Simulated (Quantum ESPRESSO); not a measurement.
# The valence band of TiS2 as photoemission sees it, part 16 of 22

Wanted: projected DOS of TiS2, weighted into photoemission and X-ray emission spectra, at several levels of theory.

Quantum ESPRESSO 7.5; DFT, PBE, plane waves, ultrasoft GBRV pseudopotentials, scalar-relativistic (the session's first sound run).

So far. Step 13 (With PBEsol: bands): Of the bands kept, 3 cross the Fermi level on this path. Step 14 (Another Hubbard U: self-consistent run): The run ends at a pressure of 7.71 GPa, with forces up to 0.18 eV/Å.

The database entry behind the starting cell is an old determination (1949), so it need not match the best structure at ambient conditions.

## Step 17: Another Hubbard U: bands

Level of this step: DFT, PBE+U, plane waves, ultrasoft GBRV pseudopotentials, scalar-relativistic (Quantum ESPRESSO).

The bands are solved at chosen points on the fixed potential.

The input, bands.in:

```
&control
  calculation = 'bands'
  prefix = 'pes'
  outdir = './tmp'
  pseudo_dir = './pp'
  verbosity = 'high'
/
&system
  ibrav = 0
  nat = 3
  ntyp = 2
  ecutwfc = 40.0
  ecutrho = 200.0
  occupations = 'smearing'
  nbnd = 22
  smearing = 'fd'
  degauss = 0.00147
/
&electrons
  conv_thr = 1.8e-08
  mixing_beta = 0.5
  electron_maxstep = 120
  diago_full_acc = .true.
/
ATOMIC_SPECIES
Ti 47.8670 ti_pbe_v1.4.uspp.F.UPF
S 32.0600 s_pbe_v1.4.uspp.F.UPF
CELL_PARAMETERS angstrom
 3.412000000 0.000000000 0.000000000
 -1.706000000 2.954878678 0.000000000
 0.000000000 0.000000000 5.695000000
ATOMIC_POSITIONS crystal
Ti 0.000000000 0.000000000 0.000000000
S 0.666666667 0.333333333 0.750000000
S 0.333333333 0.666666667 0.250000000
K_POINTS crystal
93
 0.00000000 0.00000000 0.00000000 1
 0.05000000 0.00000000 0.00000000 1
 0.10000000 0.00000000 0.00000000 1
 0.15000000 0.00000000 0.00000000 1
 0.20000000 0.00000000 0.00000000 1
 0.25000000 0.00000000 0.00000000 1
 ! [... 85 more points ...]
 0.33333300 0.33333300 0.05000000 1
 0.33333300 0.33333300 0.00000000 1
HUBBARD (ortho-atomic)
U Ti-3d 7.2
```

Command:

```bash
OMP_NUM_THREADS=1 mpirun -n 4 pw.x -nk 4 -in bands.in > bands.out
```

What it wrote:

```text
[banner, memory and clock lines left out]
Program PWSCF v.7.5 starts

          URL

     Atomic positions and unit cell read from directory:
     ./tmp/pes.save/

     Message from routine setup:
     using ibrav=0 with symmetry is DISCOURAGED, use correct ibrav instead

     G-vector sticks info

     bravais-lattice index     =            0
     lattice parameter (alat)  =       6.4477  a.u.
     unit-cell volume          =     387.4708 (a.u.)^3
     number of atoms/cell      =            3
     number of atomic types    =            2
     number of electrons       =        24.00
     number of Kohn-Sham states=           22
     kinetic-energy cutoff     =      40.0000  Ry
     charge density cutoff     =     200.0000  Ry
     Exchange-correlation=  SLA  PW   PBX  PBC
                           (   1   4   3   4   0   0   0)
     Hubbard projectors: ortho-atomic
     Hubbard parameters of DFT+U (Dudarev formulation) in eV:
     U(Ti-3d) =  7.2000

     Internal variables: lda_plus_u =T, lda_plus_u_kind = 0

     Internal variables: orbital_resolved =F, hub_pot_fix =F, apply_U = F

     celldm(1)=   6.447746  celldm(2)=   0.000000  celldm(3)=   0.000000
     celldm(4)=   0.000000  celldm(5)=   0.000000  celldm(6)=   0.000000

     crystal axes: (cart. coord. in units of alat)
               a(1) = (   1.000000   0.000000   0.000000 )
               a(2) = (  -0.500000   0.866025   0.000000 )
               a(3) = (   0.000000   0.000000   1.669109 )

     reciprocal axes: (cart. coord. in units 2 pi/alat)
               b(1) = (  1.000000  0.577350 -0.000000 )
               b(2) = (  0.000000  1.154701  0.000000 )
               b(3) = (  0.000000 -0.000000  0.599122 )

     PseudoPot. # 1 for Ti read from file:
     ./pp/ti_pbe_v1.4.uspp.F.UPF
     Pseudo is Ultrasoft + core correction, Zval = 12.0
     Generated by new atomic code, or converted to UPF format
     Using radial grid of  851 points,  6 beta functions with:
                l(1) =   0
                l(2) =   0
                l(3) =   1
                l(4) =   1
                l(5) =   2
                l(6) =   2
     Q(r) pseudized with  6 coefficients,  rinner =    1.000   1.000   1.000
                                                       1.000   1.000

     PseudoPot. # 2 for S  read from file:
     ./pp/s_pbe_v1.4.uspp.F.UPF
     Pseudo is Ultrasoft + core correction, Zval =  6.0
     Generated by new atomic code, or converted to UPF format
     Using radial grid of  907 points,  6 beta functions with:
                l(1) =   0
                l(2) =   0
                l(3) =   1
                l(4) =   1
                l(5) =   2
                l(6) =   2
     Q(r) pseudized with  8 coefficients,  rinner =    1.300   1.300   1.300
                                                       1.300   1.300

     atomic species   valence    mass     pseudopotential
     Ti               12.00    47.86700     Ti( 1.00)
     S                 6.00    32.06000     S ( 1.00)

     12 Sym. Ops., with inversion, found

                                    s                        frac. trans.

      isym =  1     identity

 cryst.   s( 1) = (     1          0          0      )
                  (     0          1          0      )
                  (     0          0          1      )

 cart.    s( 1) = (  1.0000000  0.0000000  0.0000000 )
                  (  0.0000000  1.0000000  0.0000000 )
                  (  0.0000000  0.0000000  1.0000000 )

      isym =  2     180 deg rotation - cart. axis [1,0,0]

 cryst.   s( 2) = (     1          0          0      )
                  (    -1         -1          0      )
                  (     0          0         -1      )

 cart.    s( 2) = (  1.0000000  0.0000000  0.0000000 )
                  (  0.0000000 -1.0000000  0.0000000 )
                  (  0.0000000  0.0000000 -1.0000000 )

      isym =  3     120 deg rotation - cryst. axis [0,0,1]

 cryst.   s( 3) = (     0          1          0      )
                  (    -1         -1          0      )
                  (     0          0          1      )

 cart.    s( 3) = ( -0.5000000 -0.8660254  0.0000000 )
                  (  0.8660254 -0.5000000  0.0000000 )
                  (  0.0000000  0.0000000  1.0000000 )

      isym =  4     120 deg rotation - cryst. axis [0,0,-1]

 cryst.   s( 4) = (    -1         -1          0      )
                  (     1          0          0      )
                  (     0          0          1      )

 cart.    s( 4) = ( -0.5000000  0.8660254  0.0000000 )
                  ( -0.8660254 -0.5000000  0.0000000 )
                  (  0.0000000  0.0000000  1.0000000 )

      isym =  5     180 deg rotation - cryst. axis [0,1,0]

 cryst.   s( 5) = (    -1         -1          0      )
[...]
cart.    s( 5) = ( -0.5000000 -0.8660254  0.0000000 )
[...]
isym =  6     180 deg rotation - cryst. axis [1,1,0]

 cryst.   s( 6) = (     0          1          0      )
[...]
cart.    s( 6) = ( -0.5000000  0.8660254  0.0000000 )
[...]
isym =  7     inversion

 cryst.   s( 7) = (    -1          0          0      )
[...]
cart.    s( 7) = ( -1.0000000  0.0000000  0.0000000 )
[...]
isym =  8     inv. 180 deg rotation - cart. axis [1,0,0]

 cryst.   s( 8) = (    -1          0          0      )
[...]
cart.    s( 8) = ( -1.0000000  0.0000000  0.0000000 )
[...]
isym =  9     inv. 120 deg rotation - cryst. axis [0,0,1]

 cryst.   s( 9) = (     0         -1          0      )
[...]
cart.    s( 9) = (  0.5000000  0.8660254  0.0000000 )
[...]
isym = 10     inv. 120 deg rotation - cryst. axis [0,0,-1]

 cryst.   s(10) = (     1          1          0      )
[...]
cart.    s(10) = (  0.5000000 -0.8660254  0.0000000 )
[...]
isym = 11     inv. 180 deg rotation - cryst. axis [0,1,0]

 cryst.   s(11) = (     1          1          0      )
                  (     0         -1          0      )
                  (     0          0          1      )

 cart.    s(11) = (  0.5000000  0.8660254  0.0000000 )
                  (  0.8660254 -0.5000000  0.0000000 )
                  (  0.0000000  0.0000000  1.0000000 )

      isym = 12     inv. 180 deg rotation - cryst. axis [1,1,0]

 cryst.   s(12) = (     0         -1          0      )
                  (    -1          0          0      )
                  (     0          0          1      )

 cart.    s(12) = (  0.5000000 -0.8660254  0.0000000 )
                  ( -0.8660254 -0.5000000  0.0000000 )
[...]
Dynamical RAM for           G-vectors:       1.16 MB

     Dynamical RAM for          h,s,v(r/c):       0.09 MB

     Dynamical RAM for          <psi|beta>:       0.02 MB

     Dynamical RAM for                 psi:       1.11 MB

     Dynamical RAM for                hpsi:       1.11 MB

     Dynamical RAM for                spsi:       1.11 MB

     Dynamical RAM for      wfcinit/wfcrot:       1.12 MB

     Dynamical RAM for           addusdens:      13.53 MB

     Check: negative core charge=   -0.000003

     The potential is recalculated from file :
     ./tmp/pes.save/charge-density

     negative rho (up, down):  1.778E-03 0.000E+00

     HUBBARD ENERGY =    0.3634  (Ry)

     STARTING HUBBARD OCCUPATIONS:

     =================== HUBBARD OCCUPATIONS ===================
     ------------------------ ATOM    1 ------------------------
     Tr[ns(  1)] =   2.00317
     eigenvalues:
       0.072  0.080  0.080  0.385  0.385
     eigenvectors (columns):
       1.000  0.000 -0.000  0.000 -0.000
      -0.000  0.462  0.338  0.374  0.729
       0.000 -0.338  0.462 -0.729  0.374
      -0.000  0.484 -0.662 -0.509  0.261
       0.000 -0.662 -0.484  0.261  0.509
     occupation matrix ns (before diag.):
       0.072 -0.000 -0.000 -0.000 -0.000
      -0.000  0.285 -0.000  0.000  0.144
      -0.000 -0.000  0.285  0.144  0.000
      -0.000  0.000  0.144  0.180  0.000
      -0.000  0.144  0.000  0.000  0.180

     Number of occupied Hubbard levels =    2.0032

     Atomic wfc used for Hubbard projectors are orthogonalized

     Starting wfcs are   18 randomized atomic wfcs +    4 random wfcs

     Band Structure Calculation
     Davidson diagonalization with overlap

     Computing kpt #:     1  of    24 on this pool

     Computing kpt #:     2  of    24 on this pool

     Computing kpt #:     3  of    24 on this pool

     Computing kpt #:     4  of    24 on this pool

     Computing kpt #:     5  of    24 on this pool

     Computing kpt #:     6  of    24 on this pool

     Computing kpt #:     7  of    24 on this pool

     Computing kpt #:     8  of    24 on this pool

     Computing kpt #:     9  of    24 on this pool

     Computing kpt #:    10  of    24 on this pool

     Computing kpt #:    11  of    24 on this pool

     Computing kpt #:    12  of    24 on this pool

     Computing kpt #:    13  of    24 on this pool

     Computing kpt #:    14  of    24 on this pool

     Computing kpt #:    15  of    24 on this pool

     Computing kpt #:    16  of    24 on this pool

     Computing kpt #:    17  of    24 on this pool

     Computing kpt #:    18  of    24 on this pool

     Computing kpt #:    19  of    24 on this pool

     Computing kpt #:    20  of    24 on this pool

     Computing kpt #:    21  of    24 on this pool

     Computing kpt #:    22  of    24 on this pool

     Computing kpt #:    23  of    24 on this pool

     Computing kpt #:    24  of    24 on this pool

     ethr =  7.50E-11,  avg # of iterations = 48.4

     End of band structure calculation

          k = 0.0000 0.0000 0.0000 (  1677 PWs)   bands (ev):

   -51.3096 -27.4564 -27.4281 -27.4281  -5.7872  -4.0316   2.8380   5.1670
     5.1670   8.0349   8.0985   8.0985   9.8414   9.8414  10.4973  11.4235
    11.4235  13.8834  14.7603  17.3646  17.3646  19.1086

          k = 0.0500 0.0289 0.0000 (  1675 PWs)   bands (ev):

   -51.3093 -27.4559 -27.4309 -27.4287  -5.7569  -4.0240   2.8730   5.1149
     5.1719   7.8761   8.0063   8.0433   9.8732   9.9403  10.5196  11.3428
    11.3911  14.0774  14.8968  17.2915  17.4723  19.1301

          k = 0.1000 0.0577 0.0000 (  1683 PWs)   bands (ev):

   -51.3085 -27.4544 -27.4390 -27.4306  -5.6674  -4.0021   2.9768   4.9763
     5.1857   7.3269   7.7825   8.0323   9.9065  10.1823  10.5819  11.1916
    11.3050  14.5429  15.2658  17.1257  17.7797  19.1624

          k = 0.1500 0.0866 0.0000 (  1671 PWs)   bands (ev):

   -51.3073 -27.4525 -27.4512 -27.4335  -5.5225  -3.9686   3.1458   4.7894
     5.2061   6.6232   7.5079   7.9263   9.9045  10.4777  10.6619  11.1067
    11.1943  15.0478  15.7498  17.0145  18.2339  18.6548

          k = 0.2000 0.1155 0.0000 (  1669 PWs)   bands (ev):

   -51.3058 -27.4677 -27.4489 -27.4372  -5.3291  -3.9277   3.3732   4.5904
     5.2294   5.8733   7.2318   7.6831   9.8749  10.7429  10.7611  11.1148
    11.1314  15.3266  16.1414  17.1699  17.7875  18.4653

          k = 0.2500 0.1443 0.0000 (  1661 PWs)   bands (ev):

   -51.3042 -27.4853 -27.4456 -27.4413  -5.0973  -3.8852   3.6470   4.3985
     5.1520   5.2519   6.9795   7.3286   9.8160  10.8217  10.9087  11.2109
    11.2127  15.2899  16.2045  16.9578  17.7845  18.3574

          k = 0.3000 0.1732 0.0000 (  1655 PWs)   bands (ev):

   -51.3025 -27.5029 -27.4454 -27.4422  -4.8411  -3.8486   3.9175   4.2000
     4.5715   5.2702   6.7645   6.9168   9.7385  10.7675  11.0910  11.2775
    11.4289  15.1153  15.9000  16.4911  18.0816  18.3959

          k = 0.3500 0.2021 0.0000 (  1651 PWs)   bands (ev):

   -51.3009 -27.5188 -27.4491 -27.4392  -4.5788  -3.8269   3.6766   4.3009
     4.3626   5.2825   6.4937   6.5944   9.6603  10.7117  11.2383  11.3215
    11.6249  14.9388  15.4812  16.2370  17.7095  18.4333

          k = 0.4000 0.2309 0.0000 (  1640 PWs)   bands (ev):

[...]
11.7723  14.7841  15.1923  16.0874  17.4190  18.3614

          k = 0.4500 0.2598 0.0000 (  1634 PWs)   bands (ev):

[...]
11.8631  14.6371  15.0900  16.0092  17.2351  18.2437

          k = 0.5000 0.2887 0.0000 (  1638 PWs)   bands (ev):

[...]
11.8937  14.5737  15.0750  15.9856  17.1721  18.1900

          k = 0.4833 0.3175 0.0000 (  1626 PWs)   bands (ev):

[...]
11.8640  14.6518  15.0944  15.9582  17.2023  18.2075

          k = 0.4667 0.3464 0.0000 (  1638 PWs)   bands (ev):

[...]
11.7894  14.8680  15.1309  15.9158  17.2764  18.2598

          k = 0.4500 0.3753 0.0000 (  1642 PWs)   bands (ev):

[...]
11.6983  15.1211  15.1825  15.9561  17.3645  18.3466

          k = 0.4333 0.4041 0.0000 (  1644 PWs)   bands (ev):

[...]
11.6110  15.0277  15.5538  16.1414  17.4456  18.4668

          k = 0.4167 0.4330 0.0000 (  1644 PWs)   bands (ev):

[...]
11.5350  14.8896  15.9454  16.4421  17.5113  18.6179

[...]
k = 0.3333 0.5773 0.2097 (  1650 PWs)   bands (ev):

[...]
11.2517  15.7432  15.8446  15.8446  17.8781  19.0270

          k = 0.3333 0.5773 0.1797 (  1644 PWs)   bands (ev):

[...]
11.2591  15.4355  16.0585  16.0585  18.0817  19.0051

          k = 0.3333 0.5773 0.1498 (  1653 PWs)   bands (ev):

[...]
11.2647  15.1585  16.3050  16.3050  18.2311  18.9787

          k = 0.3333 0.5773 0.1198 (  1650 PWs)   bands (ev):

[...]
11.2687  14.9209  16.5654  16.5654  18.3365  18.9485

          k = 0.3333 0.5773 0.0899 (  1665 PWs)   bands (ev):

   -51.2974 -27.5069 -27.5069 -27.4322  -3.8141  -3.8141   3.7431   3.9407
     3.9407   5.4916   5.5142   5.5142  10.4864  10.4864  10.7597  11.2713
    11.2713  14.7292  16.8176  16.8176  18.4090  18.9161

          k = 0.3333 0.5773 0.0599 (  1650 PWs)   bands (ev):

   -51.2974 -27.5069 -27.5069 -27.4322  -3.8147  -3.8147   3.7087   3.9746
     3.9746   5.4756   5.4756   5.5534  10.4417  10.4417  10.7532  11.2730
    11.2730  14.5884  17.0343  17.0343  18.4565  18.8842

          k = 0.3333 0.5773 0.0300 (  1662 PWs)   bands (ev):

   -51.2974 -27.5069 -27.5069 -27.4322  -3.8150  -3.8150   3.6876   3.9973
     3.9973   5.4498   5.4498   5.5923  10.4140  10.4140  10.7489  11.2738
    11.2738  14.5025  17.1844  17.1844  18.4836  18.8591

          k = 0.3333 0.5773 0.0000 (  1668 PWs)   bands (ev):

   -51.2974 -27.5069 -27.5069 -27.4322  -3.8152  -3.8152   3.6805   4.0053
     4.0053   5.4408   5.4408   5.6056  10.4046  10.4046  10.7474  11.2741
    11.2741  14.4735  17.2386  17.2386  18.4924  18.8493

     XML data file, pseudopotentials, collected wavefunctions

                                        0.00s GPU  (    1286 calls)

     Hubbard U routines
```

It took 9.3 s on 4 MPI ranks of Intel Xeon Platinum 8488C (Sapphire Rapids), shared host.

Numbers from this step:

| Property | Result |
| --- | --- |
| gap on the path | 1.372 eV |
| least direct gap on the path | 1.743 eV |
| valence top on path | 1.00e-4 eV |

The electronic bands at the labelled points (eV, zero at the valence-band maximum; v1 is the highest filled band, c1 the lowest empty one):

```csv
point,v4,v3,v2,v1,c1,c2,c3,c4
Γ,-2.93,-0.06,0.00,0.00,1.74,1.74,2.40,3.33
M,-2.81,-2.74,-2.73,-1.72,1.44,2.55,2.99,3.52
K,-4.09,-2.66,-2.66,-2.49,2.31,2.31,2.65,3.18
Γ,-2.93,-0.06,0.00,0.00,1.74,1.74,2.40,3.33
A,-2.90,-2.48,-0.17,-0.17,1.77,1.77,2.80,3.55
L,-2.96,-2.81,-1.41,-1.35,1.37,2.35,3.10,3.54
H,-4.00,-3.15,-2.35,-2.35,2.70,2.79,2.79,3.13
A,-2.90,-2.48,-0.17,-0.17,1.77,1.77,2.80,3.55
jump to L,-2.96,-2.81,-1.41,-1.35,1.37,2.35,3.10,3.54
M,-2.81,-2.74,-2.73,-1.72,1.44,2.55,2.99,3.52
jump to H,-4.00,-3.15,-2.35,-2.35,2.70,2.79,2.79,3.13
K,-4.09,-2.66,-2.66,-2.49,2.31,2.31,2.65,3.18
```

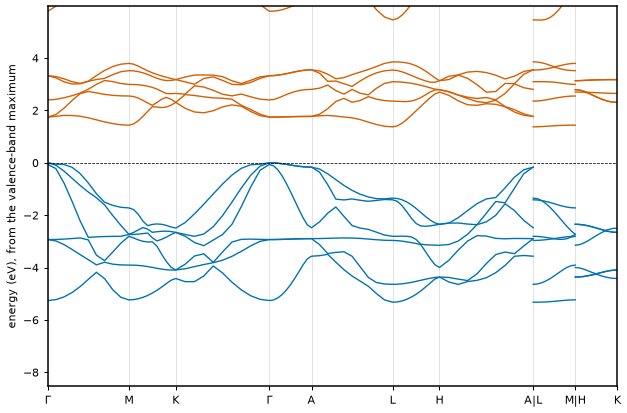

Electronic bands along the path; lines of filled and empty bands in two colours.

On this path the gap is indirect, 1.37 eV, with the valence top at Γ and the conduction bottom at L. The least direct gap is 1.74 eV.

(Continued in part 17 of 22.)

[Logs are printed without paths, hosts, clocks, repeated set-up lines and the standing remarks that a program may print on its own settings, such as how far it seeks lower states.]

[Hosts, paths, dates, database ids (printed as entryN), source tags and the programs' standing remarks are cut or masked in the printed files.]

[Maps of the electrostatic potential energy from the unnamed code leave out the sawtooth potential of an applied field or a dipole correction, so their vacuum need not be flat; work functions include it.]

[Peak lists hold at most the 14 tallest peaks of each spectrum; further lines can be left out.]
